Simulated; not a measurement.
# Run report: NiCl2, geometry relaxation (part 1 of 2)

The run: geometry relaxation of NiCl2 (C2/m, 3 atoms in the cell). Method and program: DFT PBE+U, scalar-relativistic, plane waves, PAW, Ueff = 7.2 eV on Ni d, spin-polarised.

The structure derives from an entry of the Crystallography Open Database. Figures and captions count atoms from 1; the log counts them from 0 in places.

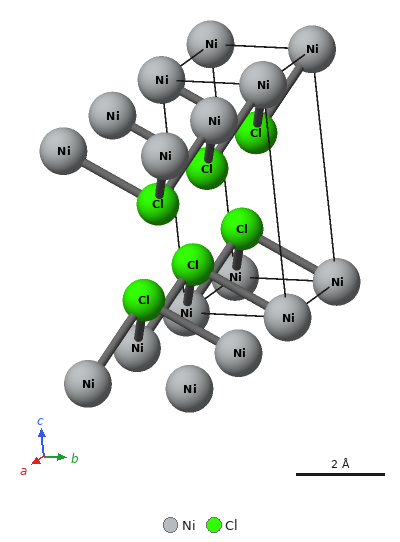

*The starting structure (ball-and-stick view of the reduced cell, repeated 3 × 1 × 1, seen slightly off an axis). An atom can appear more than once, as a periodic image.*

### Input
```yaml
crystal:
  lattice:
    - [3.0403622937, -1.7717647152, 0.0]
    - [3.0403622937, 1.7717647152, 0.0]
    - [-2.0364219023, 0.0, 5.781857809]
  atoms:
    - { symbol: Ni, position: [0.0, 0.0, 0.0], spin: 1.93 }
    - { symbol: Cl, position: [0.25, 0.25, 0.75] }
    - { symbol: Cl, position: [0.75, 0.75, 0.25] }
basis:
  ecutwfc: 420
  ecutrho_ratio: 4
kpoints:
  mp_grid: { grid: [8, 8, 4] }
hamiltonian:
  xc: pbe
  hubbard: { sites: [{ species: Ni, l: d, u_eff: 7.2 }] }
scf:
  occupations: { method: gaussian, width: 0.05 }
  lower_state_search: "off"
output:
  forces: true
  stress: true
  eigenvalues: true
  populations: true
magnetization:
  spin_polarized: true
relax:
  f_tol: 0.02
  max_steps: 40
  cell: { stress_tol: 0.2, fix: [volume] }
checkpoint:
  read: start.run
  write: ck
  compress: false
  write_wavefunctions: false
  write_every: 100000
```

Machine: 4 threads of Arm Neoverse V2, 24 GiB of memory available, shared host.

Launched with:
```bash
dft run input.yaml --threads 4 --pin off --max-ram 9216MiB --backend cpu --events-out ev --progress --plain --runs-dir out
```

### Output
```
Warning: checkpoint.read: spin seed differs: saved f585175c40f3…, current 908e95afe414…; the loaded state replaces the seed-built initial guess (but the starting_ns of a DFT+U solve that opens without the state's occupation matrices), so the run may converge into the producing seed's basin, or, where the symmetry group that follows from this deck's starting moments and starting_ns does not hold the saved magnetisation, lose that magnetisation at its first build. Where atoms have moved since the state was saved, this difference can also decide whether moments are moved with them. A self-consistent run of this deck without the state starts from its starting moments and, under a DFT+U term, its starting_ns
Ni: projections on atomic orbitals take those of the free atom [Ne] 3s2 3p6 3d8 4s2, of charge +0.00 (hamiltonian.pseudopotentials.projection_atoms); the dataset's partial waves leave at most 1.6e-6 of an orbital's norm unspanned inside its sphere
Cl: projections on atomic orbitals take those of the free atom [Ne] 3s2 3p5, of charge +0.00 (hamiltonian.pseudopotentials.projection_atoms); the dataset's partial waves leave at most 2.1e-7 of an orbital's norm unspanned inside its sphere
Engine: dft, aarch64-unknown-linux-gnu
Pseudopotentials: kind: paw
Pseudopotential: Ni, paw, valence charge 18, recommended cutoff 420 eV (normal), Ni.paw
Pseudopotential: Cl, paw, valence charge 7, recommended cutoff 420 eV (normal), Cl.paw
Functional definition: PBE
  parameter kappa = 0.804
  parameter beta = 0.06672455060314922
  exchange = pbe_x(kappa = kappa, mu = beta*pi^2/3)
  correlation = pbe_c(beta = beta)
Crystal: 3 atoms, lattice volume = 62.291 Å³
Basis set: ecut = 420 eV, 1219 PW (Γ), exchange–correlation on 48×48×90 points (8 copies of the dense FFT grid, shifted against one another)
Bands: 21, of which v1, the nominal top of the filled ones, is band 16 counted from 1 (15 counted from 0)
Symmetry: 4 space group operations
Space group: C2/m (ITA 12), of the structure as read, at distance tolerance 4.0e-5 Å
Magnetic group: BNS 12.58 (UNI 65), of the structure as read, at distance tolerance 4.0e-5 Å
k-points: 78 of 256
Non-local potential: Ni, projectors of the file, l = 0: 3, l = 1: 2, l = 2: 3, l = 3: 1
Non-local potential: Cl, projectors of the file, l = 0: 2, l = 1: 2, l = 2: 2
PAW form: soft (Blöchl's): semilocal exchange-correlation on the pseudo side does not see the compensation charge
PAW one-centre angular grid: Ni, 590 points (default); XC on 64 Gauss nodes
PAW one-centre angular grid: Cl, 110 points (default); XC on 64 Gauss nodes
Initial density: read from a saved state, or passed on in memory by an earlier SCF of this step, an earlier step, the calling program or the single point that the run made first
Starting moments: Σ|m| = 1.93 μB on 1 of 3 sites; this step starts from the density that it was given
Initial wavefunctions: pseudopotential atomic-orbital guess
Functional: x = pbe(κ = 0.804, μ = 0.2195149727645171), c = pbe(β = 0.06672455060314922)
iter 1 solved again at ethr=1.75e-7 eV; its pass at ethr=3.10e-3 eV (dr2=5.59e-5 eV) is discarded
SCF iter   1: F=—  HF=-7999.189659 eV  |F-HF|=—  |Δ(HF+E_count)|=         —  Δρ=9.17e-6 (↑2.43e-6 ↓9.17e-6)  dr2=4.57e-8  dr2_m=1.13e-8  M=2.000 μB ∫|m|=2.030 μB  β_m=0.30  ethr=1.75e-7  ⟨swp⟩=3.1  Hψ=23857  notcnv=0
preconditioner: auto → none  [insulator: Δε(μ)=3.168 eV  Ē_g=12.394 eV  σ=0.050 eV  W_gap=1.00  n_scr=16 (ndim 8)  ℏωp=23.0 eV  f_vac=0.075  D(μ)=0.00/eV (n_scr^D=0)  ε∞_Penn≈4.5]
SCF iter   2: F=-7999.189659 eV  HF=-7999.189659 eV  |F-HF|=5.63e-9  |Δ(HF+E_count)|=   3.72e-8  Δρ=3.76e-6 (↑2.90e-6 ↓3.76e-6)  dr2=5.35e-9  dr2_m=4.13e-9  M=2.000 μB ∫|m|=2.030 μB  ethr=1.43e-10  ⟨swp⟩=6.2  Hψ=15297  notcnv=0
SCF 1 converged in 2 iterations: F = -7999.189659 eV  dr2 = 5.35e-9
  greatest PAW one-centre occupation: 1.002 electrons in one spin orbital (limit 2), on the Ni atom at site 0 (counted from 0), in its partial waves of l = 1
relax step   1: F+E_penalty+E_count = -7999.18965920 eV  Δ(F+E_penalty+E_count) = +0.000e0 eV  max|allowed force component| = 8.728e-1 eV/Å  Δτ_max = 0.0000 Å  P = -1.697 GPa  Ω = 62.291 Å³  fix = [volume]  reactions: volume -1.697 GPa  (2 SCF iters, dr2 threshold 1.00e-7 eV, accepted)
Initial density: handed on by an earlier stage of this run
Initial wavefunctions: those handed on with the density
iter 1 solved again at ethr=7.10e-5 eV; its pass at ethr=3.10e-3 eV (dr2=2.27e-2 eV) is discarded
SCF iter   1: F=—  HF=-7999.285955 eV  |F-HF|=—  |Δ(HF+E_count)|=         —  Δρ=4.19e-3 (↑2.40e-3 ↓4.19e-3)  dr2=2.04e-2  dr2_m=9.30e-4  M=2.000 μB ∫|m|=2.027 μB  β_m=0.30  ethr=7.10e-5  ⟨swp⟩=2.0  Hψ=18451  notcnv=0
preconditioner: auto → none  [insulator: Δε(μ)=3.422 eV  Ē_g=12.685 eV  σ=0.050 eV  W_gap=1.00  n_scr=16 (ndim 8)  ℏωp=23.0 eV  f_vac=0.127  D(μ)=0.00/eV (n_scr^D=0)  ε∞_Penn≈4.3]
SCF iter   2: F=—  HF=-7999.282583 eV  |F-HF|=—  |Δ(HF+E_count)|=   3.37e-3  Δρ=2.78e-3 (↑1.54e-3 ↓2.78e-3)  dr2=5.54e-3  dr2_m=6.14e-4  M=2.000 μB ∫|m|=2.027 μB  β_m=0.45  ethr=6.38e-5  ⟨swp⟩=2.0  Hψ=3984  notcnv=0
SCF iter   3: F=—  HF=-7999.282928 eV  |F-HF|=—  |Δ(HF+E_count)|=   3.44e-4  Δρ=1.10e-3 (↑6.65e-4 ↓1.10e-3)  dr2=7.78e-4  dr2_m=1.42e-4  M=2.000 μB ∫|m|=2.028 μB  β_m=0.49  ethr=1.73e-5  ⟨swp⟩=2.1  Hψ=4801  notcnv=0
SCF iter   4: F=—  HF=-7999.283387 eV  |F-HF|=—  |Δ(HF+E_count)|=   4.60e-4  Δρ=8.92e-4 (↑2.65e-4 ↓8.92e-4)  dr2=4.79e-4  dr2_m=9.17e-5  M=2.000 μB ∫|m|=2.029 μB  β_m=0.47  ethr=2.43e-6  ⟨swp⟩=2.0  Hψ=5004  notcnv=0
SCF iter   5: F=—  HF=-7999.283442 eV  |F-HF|=—  |Δ(HF+E_count)|=   5.47e-5  Δρ=4.28e-4 (↑1.89e-4 ↓4.28e-4)  dr2=3.51e-5  dr2_m=3.36e-5  M=2.000 μB ∫|m|=2.029 μB  β_m=0.73  ethr=1.50e-6  ⟨swp⟩=2.0  Hψ=4974  notcnv=0
SCF iter   6: F=—  HF=-7999.283667 eV  |F-HF|=—  |Δ(HF+E_count)|=   2.25e-4  Δρ=2.56e-4 (↑1.27e-4 ↓2.56e-4)  dr2=2.83e-5  dr2_m=9.25e-6  M=2.000 μB ∫|m|=2.029 μB  β_m=0.79  ethr=1.10e-7  ⟨swp⟩=2.0  Hψ=5772  notcnv=0
SCF iter   7: F=—  HF=-7999.283735 eV  |F-HF|=—  |Δ(HF+E_count)|=   6.83e-5  Δρ=1.75e-4 (↑6.46e-5 ↓1.75e-4)  dr2=1.58e-5  dr2_m=4.20e-6  M=2.000 μB ∫|m|=2.030 μB  β_m=0.89  ethr=8.85e-8  ⟨swp⟩=2.0  Hψ=5772  notcnv=0
SCF iter   8: F=—  HF=-7999.283754 eV  |F-HF|=—  |Δ(HF+E_count)|=   1.87e-5  Δρ=7.44e-5 (↑1.90e-5 ↓7.44e-5)  dr2=4.62e-6  dr2_m=5.98e-7  M=2.000 μB ∫|m|=2.029 μB  β_m=0.95  ethr=4.94e-8  ⟨swp⟩=2.0  Hψ=5281  notcnv=0
iter 9 did not close the SCF: its close was put off until two iterations running show no level that it waits for move by more than its bar (scf_convergence_deferred on its scf_iter line)
SCF iter   9: F=-7999.283754 eV  HF=-7999.283754 eV  |F-HF|=4.42e-9  |Δ(HF+E_count)|=   2.23e-7  Δρ=5.27e-6 (↑2.10e-6 ↓5.27e-6)  dr2=1.76e-8  dr2_m=4.74e-9  M=2.000 μB ∫|m|=2.029 μB  β_m=0.97  ethr=9.37e-10  ⟨swp⟩=4.0  Hψ=14583  notcnv=0
iter 10 did not close the SCF: its close was put off until two iterations running show no level that it waits for move by more than its bar (scf_convergence_deferred on its scf_iter line)
SCF iter  10: F=-7999.283754 eV  HF=-7999.283754 eV  |F-HF|=8.19e-9  |Δ(HF+E_count)|=   2.56e-8  Δρ=2.88e-6 (↑7.62e-7 ↓2.88e-6)  dr2=2.56e-9  dr2_m=1.10e-9  M=2.000 μB ∫|m|=2.029 μB  β_m=0.99  ethr=5.49e-11  ⟨swp⟩=2.0  Hψ=9336  notcnv=0
SCF iter  11: F=-7999.283754 eV  HF=-7999.283754 eV  |F-HF|=6.50e-9  |Δ(HF+E_count)|=   1.79e-8  Δρ=2.50e-6 (↑7.30e-7 ↓2.50e-6)  dr2=2.23e-9  dr2_m=8.68e-10  M=2.000 μB ∫|m|=2.029 μB  ethr=8.00e-12  ⟨swp⟩=1.2  Hψ=9084  notcnv=0
SCF 2 converged in 11 iterations: F = -7999.283754 eV  dr2 = 2.23e-9
relax step   2: F+E_penalty+E_count = -7999.28375387 eV  Δ(F+E_penalty+E_count) = -9.409e-2 eV  max|allowed force component| = 1.100e-1 eV/Å  Δτ_max = 0.1181 Å  P = +1.793 GPa  Ω = 62.291 Å³  fix = [volume]  reactions: volume +1.793 GPa  (11 SCF iters, dr2 threshold 3.00e-7 eV, accepted)
iter 1 solved again at ethr=1.14e-6 eV; its pass at ethr=3.10e-3 eV (dr2=3.66e-4 eV) is discarded
SCF iter   1: F=—  HF=-7999.287106 eV  |F-HF|=—  |Δ(HF+E_count)|=         —  Δρ=9.41e-4 (↑3.81e-4 ↓9.41e-4)  dr2=3.99e-4  dr2_m=1.09e-4  M=2.000 μB ∫|m|=2.030 μB  β_m=0.30  ethr=1.14e-6  ⟨swp⟩=2.3  Hψ=20879  notcnv=0
preconditioner: auto → none  [insulator: Δε(μ)=3.377 eV  Ē_g=12.653 eV  σ=0.050 eV  W_gap=1.00  n_scr=16 (ndim 8)  ℏωp=23.0 eV  f_vac=0.121  D(μ)=0.00/eV (n_scr^D=0)  ε∞_Penn≈4.3]
SCF iter   2: F=—  HF=-7999.287283 eV  |F-HF|=—  |Δ(HF+E_count)|=   1.77e-4  Δρ=6.56e-4 (↑2.46e-4 ↓6.56e-4)  dr2=9.90e-5  dr2_m=5.56e-5  M=2.000 μB ∫|m|=2.030 μB  β_m=0.41  ethr=1.14e-6  ⟨swp⟩=2.0  Hψ=4043  notcnv=0
SCF iter   3: F=—  HF=-7999.287465 eV  |F-HF|=—  |Δ(HF+E_count)|=   1.82e-4  Δρ=3.60e-4 (↑1.50e-4 ↓3.60e-4)  dr2=3.81e-5  dr2_m=1.55e-5  M=2.000 μB ∫|m|=2.030 μB  β_m=0.49  ethr=3.09e-7  ⟨swp⟩=2.8  Hψ=6015  notcnv=0
SCF iter   4: F=—  HF=-7999.287542 eV  |F-HF|=—  |Δ(HF+E_count)|=   7.67e-5  Δρ=1.50e-4 (↑4.95e-5 ↓1.50e-4)  dr2=9.01e-6  dr2_m=2.38e-6  M=2.000 μB ∫|m|=2.030 μB  β_m=0.50  ethr=1.19e-7  ⟨swp⟩=2.0  Hψ=5383  notcnv=0
SCF iter   5: F=—  HF=-7999.287550 eV  |F-HF|=—  |Δ(HF+E_count)|=   8.77e-6  Δρ=8.94e-5 (↑1.90e-5 ↓8.94e-5)  dr2=9.92e-7  dr2_m=1.31e-6  M=2.000 μB ∫|m|=2.030 μB  β_m=0.75  ethr=2.81e-8  ⟨swp⟩=2.0  Hψ=5372  notcnv=0
SCF iter   6: F=—  HF=-7999.287561 eV  |F-HF|=—  |Δ(HF+E_count)|=   1.07e-5  Δρ=4.28e-5 (↑1.74e-5 ↓4.28e-5)  dr2=6.25e-7  dr2_m=3.02e-7  M=2.000 μB ∫|m|=2.030 μB  β_m=0.80  ethr=9.37e-10  ⟨swp⟩=6.9  Hψ=17723  notcnv=0
SCF iter   7: F=-7999.287563 eV  HF=-7999.287563 eV  |F-HF|=1.75e-7  |Δ(HF+E_count)|=   2.14e-6  Δρ=1.75e-5 (↑1.21e-5 ↓1.75e-5)  dr2=2.74e-7  dr2_m=3.50e-8  M=2.000 μB ∫|m|=2.030 μB  ethr=9.37e-10  ⟨swp⟩=3.4  Hψ=14412  notcnv=0
SCF 3 converged in 7 iterations: F = -7999.287563 eV  dr2 = 2.74e-7
relax step   3: F+E_penalty+E_count = -7999.28756312 eV  Δ(F+E_penalty+E_count) = -3.809e-3 eV  max|allowed force component| = 6.530e-3 eV/Å  Δτ_max = 0.0087 Å  P = +1.572 GPa  Ω = 62.291 Å³  fix = [volume]  reactions: volume +1.572 GPa  (7 SCF iters, dr2 threshold 3.00e-7 eV, accepted)
iter 1 solved again at ethr=2.47e-7 eV; its pass at ethr=3.10e-3 eV (dr2=7.90e-5 eV) is discarded
SCF iter   1: F=—  HF=-7999.287876 eV  |F-HF|=—  |Δ(HF+E_count)|=         —  Δρ=5.20e-4 (↑1.51e-4 ↓5.20e-4)  dr2=4.30e-5  dr2_m=3.93e-5  M=2.000 μB ∫|m|=2.030 μB  β_m=0.30  ethr=2.47e-7  ⟨swp⟩=3.0  Hψ=19803  notcnv=0
preconditioner: auto → none  [insulator: Δε(μ)=3.377 eV  Ē_g=12.664 eV  σ=0.050 eV  W_gap=1.00  n_scr=16 (ndim 8)  ℏωp=23.0 eV  f_vac=0.125  D(μ)=0.00/eV (n_scr^D=0)  ε∞_Penn≈4.3]
SCF iter   2: F=—  HF=-7999.287955 eV  |F-HF|=—  |Δ(HF+E_count)|=   7.96e-5  Δρ=3.58e-4 (↑1.16e-4 ↓3.58e-4)  dr2=1.52e-5  dr2_m=1.90e-5  M=2.000 μB ∫|m|=2.030 μB  β_m=0.49  ethr=1.34e-7  ⟨swp⟩=2.9  Hψ=5316  notcnv=0
SCF iter   3: F=—  HF=-7999.288036 eV  |F-HF|=—  |Δ(HF+E_count)|=   8.07e-5  Δρ=1.90e-4 (↑7.05e-5 ↓1.90e-4)  dr2=2.72e-5  dr2_m=3.33e-6  M=2.000 μB ∫|m|=2.030 μB  β_m=0.41  ethr=4.76e-8  ⟨swp⟩=2.0  Hψ=5628  notcnv=0
SCF iter   4: F=—  HF=-7999.288042 eV  |F-HF|=—  |Δ(HF+E_count)|=   5.66e-6  Δρ=3.57e-5 (↑1.09e-5 ↓3.57e-5)  dr2=1.50e-7  dr2_m=2.36e-7  M=2.000 μB ∫|m|=2.030 μB  β_m=0.71  ethr=5.47e-10  ⟨swp⟩=5.1  Hψ=18118  notcnv=0
SCF iter   5: F=—  HF=-7999.288043 eV  |F-HF|=—  |Δ(HF+E_count)|=   1.23e-6  Δρ=2.31e-5 (↑5.46e-6 ↓2.31e-5)  dr2=9.45e-8  dr2_m=8.55e-8  M=2.000 μB ∫|m|=2.030 μB  β_m=0.85  ethr=4.68e-10  ⟨swp⟩=5.0  Hψ=14685  notcnv=0
SCF iter   6: F=-7999.288044 eV  HF=-7999.288044 eV  |F-HF|=5.15e-8  |Δ(HF+E_count)|=   7.18e-7  Δρ=1.28e-5 (↑5.46e-6 ↓1.28e-5)  dr2=9.54e-8  dr2_m=1.71e-8  M=2.000 μB ∫|m|=2.030 μB  ethr=2.95e-10  ⟨swp⟩=5.4  Hψ=14485  notcnv=0
SCF 4 converged in 6 iterations: F = -7999.288044 eV  dr2 = 9.54e-8
relax step   4: F+E_penalty+E_count = -7999.28804356 eV  Δ(F+E_penalty+E_count) = -4.804e-4 eV  max|allowed force component| = 2.312e-3 eV/Å  Δτ_max = 0.0031 Å  P = +1.715 GPa  Ω = 62.291 Å³  fix = [volume]  reactions: volume +1.715 GPa  (6 SCF iters, dr2 threshold 1.75e-7 eV, accepted)
Initial wavefunctions: pseudopotential atomic-orbital guess (no wavefunctions were taken with the density)
iter 1 solved again at ethr=1.94e-7 eV; its pass at ethr=3.10e-3 eV (dr2=6.21e-5 eV) is discarded
```

Timing: the PBE+U fixed-volume relaxation behind this (3 atoms in its input) needed 19 s of wall time on 4 threads of Arm Neoverse V2. The machine was shared, so the time is rough. The program was a development build.
